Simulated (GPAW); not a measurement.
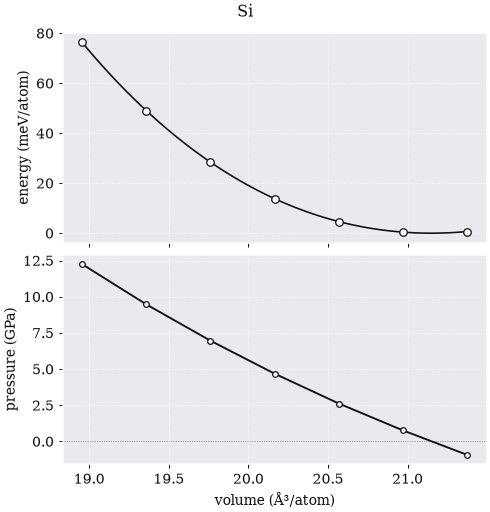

The figure shows the energy and pressure against volume for Si, space group Fd-3m (No. 227).

The given structure:
```cif
data_structure
_symmetry_space_group_name_H-M 'P 1'
_symmetry_Int_Tables_number 1
_cell_length_a 3.8493
_cell_length_b 3.8493
_cell_length_c 3.8493
_cell_angle_alpha 60.000
_cell_angle_beta 60.000
_cell_angle_gamma 60.000
_cell_volume 40.33
loop_
_atom_site_label
_atom_site_type_symbol
_atom_site_fract_x
_atom_site_fract_y
_atom_site_fract_z
_atom_site_occupancy
Si1 Si 0.00000 0.00000 0.00000 1
Si2 Si 0.25000 0.25000 0.25000 1
```

Method: PAW DFT in plane waves, on a grid or in atomic orbitals, no spin polarisation; energies at scaled volumes of the given cell, shape and fractions fixed, counted from the fit's minimum, third-order Birch-Murnaghan fit (GPAW 26.7.0). Level: TASK.

- k mesh: 8×8×8
- occupations: Fermi–Dirac
- smearing width: 0.05 eV
- potentials: GPAW PAW data sets (gpaw data 1.2.1)
- wave cutoff: 600 eV
- program settings: basis pw

Give the fitted equation-of-state parameters.

A third-order Birch–Murnaghan fit gives V0 = 21.15 Å³/atom, B0 = 89.2 GPa and B′ = 4.1.

Read off the course of the pressure.

It falls from 12.25 GPa at volume 18.95 Å³/atom to −0.93 GPa at 21.37 Å³/atom, and changes sign near 21.15 Å³/atom.

Limits of the calculation: the fit and the printed pressures don't fully agree, or the minimum lies near the end of the range.

Time and hardware: the TASK equation of state behind this (2 atoms in its input) took 94 s (wall time) on one thread of AMD EPYC 9R45 (Zen 5). The host was shared with other jobs, which can slow a run.
